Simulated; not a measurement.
# CdF₂: density of states around the gap, and what it means for S

CdF₂, cubic, space group Fm3̄m (No. 225), with a = 5.307 Å. The bands were computed in the unnamed code with LDA on 18 × 18 × 18 k-points. Transport follows from them with one relaxation time τ for all states and with bands that stay as they are when carriers are added. The run uses the measured cell.

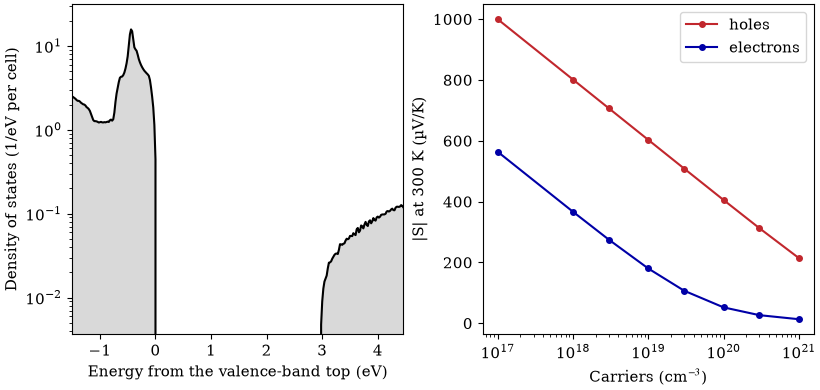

The computed gap is 2.97 eV; gaps from LDA are as a rule too small. Within 0.3 eV of the edges of the gap the cell has 1.3 states below and 0.0069 above, both spins counted. Where an edge holds more states, the same number of carriers leaves the Fermi level further out of the band, so |S| is larger for holes: 405 against 52 µV/K for electrons at 10²⁰ cm⁻³. The bands have no spin–orbit coupling, which in a crystal with Cd shifts and splits the band edges somewhat.

Wall times in the study that this comes from, which may hold more runs than are used here (unnamed code, LDA, CdF2, 3 atoms, k-mesh 6×6×6, cutoff 420 eV), all on 4 threads of Arm Neoverse V1, shared host:

| run | dense mesh | runs | wall time |
| --- | --- | --- | --- |
| SCF | – | 2 | 0.51 to 0.93 s each |
| SCF, dense-mesh levels and bands, from a saved state | 18×18×18 | 1 | 2.1 s |
| SCF and states at listed k-points, from a saved state | – | 3 | 0.57 to 1.5 s each |
